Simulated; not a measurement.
# Al_Sn-Sb_O (−1) in a 72-atom cell of SnO2 (P4_2/mnm), part 2 of 2

Aim: the structure, spin and electronic states of Al_Sn-Sb_O in SnO2 (P4_2/mnm) with charge −1. The model is a cell of 72 host atoms with 1 Sn and 1 O taken out and 1 Al and 1 Sb put in.

Plane-wave PAW DFT, r2SCAN; relaxation and single points of a defect supercell at fixed charge in a uniform background.

So far: Set-up; Relaxation, r2SCAN.

## (2) Relaxation, r2SCAN (continued)

Level of this step: plane-wave PAW DFT, r2SCAN; relaxation of all atoms of a defect supercell at fixed charge in a uniform background; PAW set soft_1.

Relaxation path:

```
step  energy less that of the first step (eV)  largest force component (eV/Å)
   1                                   0.0000                         19.5822
   2                                  -7.4020                          7.9895
   3                                 -10.5491                          4.8038
   4                                 -12.0832                          0.9322
   5                                 -12.2470                          0.4758
   6                                 -12.3288                          0.4467
   7                                 -12.4177                          0.4059
   8                                 -12.5161                          0.5375
   9                                 -12.6369                          0.5072
  10                                 -12.8423                          0.5062
  11                                 -13.0645                          0.5421
  12                                 -13.0849                          0.5263
  13                                 -13.1058                          0.3549
  14                                 -13.1294                          0.2721
  15                                 -13.1439                          0.0889
  16                                 -13.1427                          0.1129
  17                                 -13.1465                          0.0167
```

Relaxation step 16 was tried and not accepted.

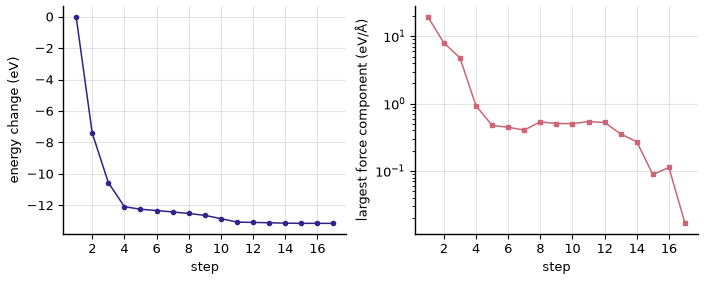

Energy and largest force along the relaxation.

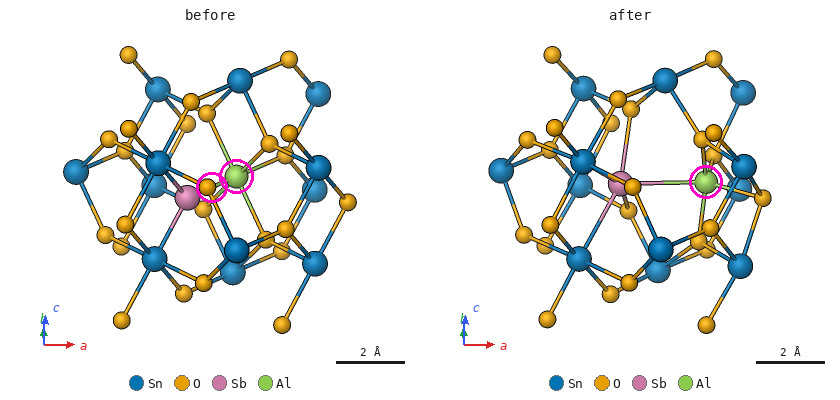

Before and after: the atoms that start within 5 Å of the centre. Al68, which moves most, is ringed if it is among them. A ring with no atom in it marks the empty centre.

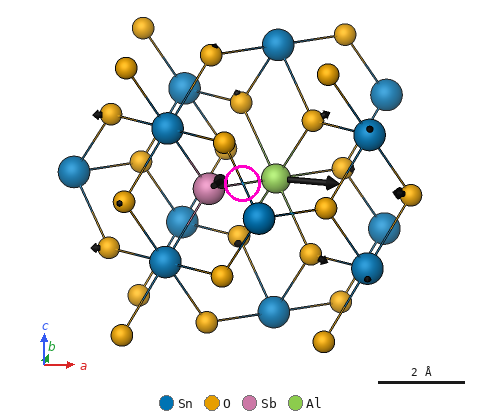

Displacements in the relaxation from the typed sites near the centre, scaled, the mean shift taken out; the longest in the cell stands for 1.35 Å. A ring marks the centre wherever it is empty.

The atoms that moved most (Å, from the sites as typed, ahead of the random displacement, the mean shift of all atoms taken out):

```
atom      dx      dy      dz  length
Al68   1.317  -0.312  -0.006   1.354
Sb18   0.217   0.835   0.017   0.863
 O54  -0.296   0.193   0.000   0.353
 O45   0.228   0.051  -0.117   0.262
 O15  -0.236  -0.081  -0.004   0.249
 O51   0.218   0.047   0.109   0.248
  O9  -0.231  -0.079   0.005   0.244
 O28  -0.017   0.100  -0.129   0.164
```

The largest force component ends at 0.0167 eV/Å, within the tolerance of 0.02 eV/Å. The energy fell by 13.15 eV, counted from the randomly displaced start.

Neighbours of the ideal centre at the end:

```
atom  distance (Å)
Sb18         0.523
Al68         2.085
 O34         2.423
 O28         2.469
 O51         2.538
 O45         2.547
 Sn7         2.885
Sn13         2.886
```

## (3) Single point on the relaxed structure

The relaxed structure is kept and the sampling changed to a 2×2×2 shifted mesh. This run also reports how far each state near the gap is spread, and the spin density at the nuclei.

The sampling is now a 2×2×2 shifted mesh.

Contents of qm1_M1.point/input.yaml:

```yaml
crystal:
  checkpoint: "../qm1_M1.relax.run"
  host: checkpoint
total_charge: -1
basis:
  ecutwfc: 500
  xc_grid: 2
hamiltonian:
  xc: r2scan
  pseudopotentials: { kind: paw, paw: { folder: soft_1 } }
kpoints:
  mp_grid: { grid: [2, 2, 2], shift: [0.5, 0.5, 0.5] }
magnetization:
  spin_polarized: true
  initial_magnetization: 1
  spin_locking: { lock_magnetization: hard }
scf:
  occupations: { method: fermi_dirac, width: 0.01 }
  max_iter: 60
output:
  forces: true
  eigenvalues: true
  charged_corrections:
    epsilon: [4.6, 4.6, 4.91]
    static_epsilon: [13.48, 13.48, 10.42]
    defect_position: [0.423514, 0.423514, 0.666667]
  eigenstates: { localisation: true }
  populations: true
  efg: {}
checkpoint:
  read: "../qm1_M1.relax.run"
  write: "../qm1_M1.point.run"
  compress: false
  write_wavefunctions: false
  write_every: 100000
```

Started as:

```sh
dft run input.yaml --threads 8 --pin off --max-ram 15073MiB --backend cpu --events-out ev --progress --plain --runs-dir out
```

Numbers of over 12 decimals in the logs are rounded to 6 here.

What it wrote:

```text
[...]
crystal.checkpoint: the structure is that of <dir>, a `relax` run, at its step 17: its result, under r2scan at a charge of -1 e; 72 atoms read, 0 with a starting moment; crystal.structure_sha256 for this input is
Sn, Sb: output.efg is read without spin–orbit coupling, which moves field gradients at and beside such atoms by some per cent and up to a factor of two; PAW files take it under magnetization.noncollinear and magnetization.spin_orbit
[...]
Crystal: 72 atoms, lattice volume = 869.415 Å³
Basis set: ecut = 500 eV, 22119 PW (Γ), exchange–correlation on 144×144×144 points (8 copies of the dense FFT grid, shifted against one another)
Bands: 384, of which v1, the nominal top of the filled ones, is band 312 counted from 1 (311 counted from 0)
Symmetry: 1 space group operations
[...]
k-points: 4 of 8 (time reversal used)
[...]
Stability of the state it starts from, as read at its close in the collinear treatment: not read, because the mixer in use, unlike msr1, does not test its closes by its own steps (another_mixer); its run was given moments
Starting moments: Σ|m| = 1 μB on 72 of 72 sites; this step starts from the density that it was given
[...]
SCF iter  10: F=-172649.091041 eV  HF=-172649.091041 eV  |F-HF|=1.72e-9  |Δ(HF+E_count)|=   2.25e-8  Δρ=5.89e-7 (↑5.87e-7 ↓5.89e-7)  dr2=7.93e-9  dr2_τ=7.38e-11  dr2_m=1.90e-10  M=1.000 μB ∫|m|=1.113 μB  ethr=5.85e-12  ⟨swp⟩=4.1  Hψ=9389  notcnv=0
SCF 1 converged in 10 iterations: F = -172649.091041 eV  dr2 = 7.93e-9
[...]
this state was not tested for a lower state beside it, because the mixer in use, unlike msr1, does not test its closes by its own steps (another_mixer; see scf.mixing.algorithm and scf.lower_state_search)
SCF converged after 10 iterations
Magnetization: 1.0000 μB (312.0000 up, 311.0000 down)
Absolute magnetization: 1.1215 μB (∫|ρ↑−ρ↓|, with the PAW one-centre terms)
[...]
Per-site moments (μB) at R_I (Å): [(0.000413694, 0.826201), (0.00121394, 0.844529), (0.00153642, 0.852133), [... 69 left out ...]
Free energy (F): -172649.091041 eV
[...]
Internal energy: -172649.091041 eV  (E = F + TS)
E sigma→0 (E₀):  -172649.091041 eV
Fermi energy:    11.882382 (↑ 11.978110, ↓ 11.633680) eV
[...]
--- Forces (eV/Å), atoms counted from 1 ---
  atom   1  Sn     0.00117973    -0.00139788     0.04172398
  atom   2  Sn     0.00169873     0.00548245     0.00280774
  [... 4 atoms left out ...]
  atom   7  Sn     0.03128257     0.08322028     0.06682545
  [... 5 atoms left out ...]
  atom  13  Sn    -0.03308552    -0.04342489     0.00189285
  [... 4 atoms left out ...]
  atom  18  Sb     0.08133541    -0.05203342    -0.17376293
  [... 9 atoms left out ...]
  atom  28  O     -0.04395144    -0.03861439     0.04890484
  [... 5 atoms left out ...]
  atom  34  O     -0.05711233     0.13151733     0.10080477
  [... 10 atoms left out ...]
  atom  45  O     -0.03335935    -0.01165905     0.01049113
  [... 5 atoms left out ...]
  atom  51  O      0.04675097    -0.00416842     0.02902439
  [... 10 atoms left out ...]
  atom  62  Sn     0.00648444    -0.04183574    -0.03177925
  [... 5 atoms left out ...]
  atom  68  Al    -0.04373121     0.01039237     0.04057460
  [... 2 atoms left out ...]
  atom  71  O      0.03019713     0.00617559    -0.01461816
  [... 1 atom left out ...]
  max |Σ_I F_I| component: 1.80e-3 eV/Å
--- PAW observables at the nuclei: V_zz in 10²¹ V/m², potentials from the cell's mean, atoms counted from 1 ---
  [... 12 lines on atoms farther from the defect left out ...]
  atom   7  Sn V_zz =   -17.020804   η = 0.1850   by run symmetry: allowed
            electrostatic potential = -8175.804853 V   contact ρ = 1310831.283934 e/Å³   contact ρ_s (e/Å³): all electrons +4.801147, valence +4.692321
  [... 10 lines on atoms farther from the defect left out ...]
  atom  13  Sn V_zz =   -18.412008   η = 0.1703   by run symmetry: allowed
[...]
atom  18  Sb V_zz =   -43.583731   η = 0.7595   by run symmetry: allowed
[...]
atom  28  O  V_zz =    +9.035950   η = 0.8089   by run symmetry: allowed
[...]
atom  34  O  V_zz =    -8.790140   η = 0.9038   by run symmetry: allowed
[...]
atom  45  O  V_zz =    -8.407683   η = 0.7516   by run symmetry: allowed
[...]
atom  51  O  V_zz =    -8.474519   η = 0.7346   by run symmetry: allowed
[...]
atom  62  Sn V_zz =    -5.218391   η = 0.9362   by run symmetry: allowed
[...]
atom  68  Al V_zz =    +2.035905   η = 0.7428   by run symmetry: allowed
[...]
atom  71  O  V_zz =    -7.504688   η = 0.3920   by run symmetry: allowed
[...]
F Makov-Payne    = n/a  (the rows are of the electrons' constant alone; dft place-levels tells what screens the charge)
[...]
--- Band table (eV; the first three rows and the last of 8) ---
[...]
[... further k-points left out ...]
--- Löwdin populations: 72 sites ---
  site symbol       q [e]    m [muB]
     0     Sn     12.1600     0.0017
     1     Sn     12.1513     0.0039
  [... 4 atoms left out ...]
     6     Sn     12.5799     0.0365
  [... 5 atoms left out ...]
    12     Sn     12.5836     0.0254
  [... 4 atoms left out ...]
    17     Sb     14.5494     0.5504
  [... 9 atoms left out ...]
    27      O      6.8791     0.0456
  [... 5 atoms left out ...]
    33      O      6.8730     0.0524
  [... 10 atoms left out ...]
    44      O      6.8760     0.0165
  [... 5 atoms left out ...]
    50      O      6.8760     0.0172
  [... 10 atoms left out ...]
    61     Sn     12.1463     0.0032
  [... 5 atoms left out ...]
    67     Al      1.8697     0.0019
  [... 2 atoms left out ...]
    70      O      6.8669     0.0015
  [... 1 atom left out ...]
  spilling = 0.005209 (of n_electrons = 623.000000)
```

Elapsed: 3.3 min, on 8 threads of Arm Neoverse V2, shared host; peak memory 11 GiB.

In the SCF lines HF is the Harris–Foulkes energy and dr2 the Hartree energy of the density residual, in eV; the loop may stop once dr2 is under the threshold and the program's other checks hold. Hψ counts applications of the Hamiltonian.

Under r2SCAN at a 2×2×2 shifted mesh the largest force component on this structure is 0.17 eV/Å, so it isn't at rest in these settings.

States next to the filling edge at the first k-point, on the run's own zero (eigenstates.tsv). The participation number counts the atoms that a state is spread over, of 72; bands count from 0.

```
spin  band  energy (eV)  occupation  participation  largest share on  share
down   305        8.597        1.00           24.0               O17   0.11
down   306        8.661        1.00           18.9               O34   0.17
down   307        8.755        1.00            7.5               O28   0.33
down   308        8.932        1.00           27.9               O34   0.09
down   309       10.793        1.00            9.6              Sb18   0.27
down   310       11.169        1.00           10.4              Sb18   0.21
down   311       12.212        0.00           48.9              Sb18   0.09
down   312       12.744        0.00            9.3              Sb18   0.30
down   313       13.620        0.00           49.8              Sb18   0.06
down   314       13.802        0.00           49.9               Sn2   0.05
down   315       13.875        0.00           56.7              Sn49   0.04
  up   306        8.636        1.00           20.5               O34   0.15
  up   307        8.717        1.00            7.6               O28   0.33
  up   308        8.908        1.00           30.3               O34   0.07
  up   309       10.641        1.00            8.4              Sb18   0.29
  up   310       11.054        1.00           10.1              Sb18   0.22
  up   311       11.674        1.00            6.6              Sb18   0.36
  up   312       12.310        0.00           53.6              Sb18   0.07
  up   313       13.531        0.00           48.9              Sn32   0.04
  up   314       13.769        0.00           47.9               Sn2   0.04
  up   315       13.854        0.00           59.6              Sn49   0.04
  up   316       14.345        0.00           57.0              Sn43   0.05
```

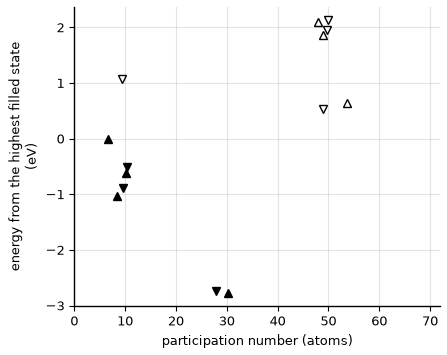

States next to the filling edge at the first k-point: energy against spread. Filled marks are occupied, open marks empty; triangles up and down are the spins.

Under r2SCAN at the first k-point of a 2×2×2 shifted mesh, the highest filled state is spin up, spread over 7 of 72 atoms, and the lowest empty one, 0.54 eV above it, is spin down, spread over 49 of 72 atoms.

Valence electrons by atom (Löwdin), nearest atoms first, with the excess over far atoms of the same element, which can also hold differences between inequivalent host sites (the log counts sites from 0):

```
atom  distance from the centre (Å)  electrons  excess
Sb18                          0.52     14.549       -
Al68                          2.09      1.870       -
 O34                          2.42      6.873   0.003
 O28                          2.47      6.879   0.009
 O51                          2.54      6.876   0.006
 O45                          2.55      6.876   0.006
 Sn7                          2.88     12.580   0.426
Sn13                          2.89     12.584   0.429
```

The largest moments in the atoms' spheres: Sb18 0.16, O34 0.05, O28 0.04, O35 0.04, O51 0.02, O10 0.02 μB.

Contact couplings A = (2/3) μ0 ge μB gN μN ρs / (2S h), for each element's most abundant magnetic isotope:

```
atom  isotope  distance from the centre (Å)  contact spin density (e/Å³)  A (MHz)
Sb18    121Sb                          0.52                         15.1   2402.0
 Sn7    119Sn                          2.88                         4.80  -1192.5
Sn13    119Sn                          2.89                         2.62   -649.8
Sn14    119Sn                          5.72                         2.01   -500.5
Sn44    119Sn                          5.22                         1.84   -456.0
Sn50    119Sn                          4.11                         1.62   -403.6
Sn38    119Sn                          5.23                         1.60   -398.1
 Sn8    119Sn                          6.55                        0.891   -221.3
 Sn2    119Sn                          6.55                        0.849   -210.8
Sn31    119Sn                          3.88                        0.740   -183.8
```

## (4) Summary of results

| Quantity | Value |
| --- | --- |
| charge | −1 |
| total moment | 1.00 μB, locked in the input |
| energy gained in the first finished relaxation of this state as set up | 13.15 eV, from the randomly displaced start |
| largest displacement from the ideal sites | 1.35 Å |
| atoms nearest to the centre | Sb 0.52, Al 2.09, O 2.42, O 2.47, O 2.54, O 2.55 Å |
| highest filled state at the first k-point | spin up, spread over 7 of 72 atoms |
| lowest empty state at the first k-point | 0.54 eV above it, spin down, spread over 49 of 72 atoms |

In words: At charge −1 the cell relaxes by 13.15 eV from its start (a figure that depends in part on that start) in its first finished relaxation; after the last one (r2SCAN) atoms stand up to 1.35 Å from the ideal sites; at the first k-point the highest filled state is spread over 7 of 72 atoms and the lowest empty one lies 0.54 eV above it. The energy fell by 13.146 eV from the randomly displaced start; against the sites as typed, Al68 ends farthest off, by 1.35 Å, once the mean shift is taken out. Keep in mind: r2SCAN makes the gap too small and tends to spread out bound carriers; spin–orbit coupling, which can matter with heavy atoms, is left out; force components of up to 0.17 eV/Å remain in a run at the final settings.

[Logs are printed without paths, hosts, clocks, repeated set-up lines and the standing remarks that a program may print on its own settings, such as how far it seeks lower states.]

[Hosts, paths, dates, database ids (printed as entryN), source tags and the programs' standing remarks are cut or masked in the printed files.]

[A defect's name tells the site on which it was built; relaxed atoms can leave that site.]

[For some hosts the program warned that the k-mesh of the response run may be too coarse for force constants and the static dielectric constant; such warnings are not shown here.]
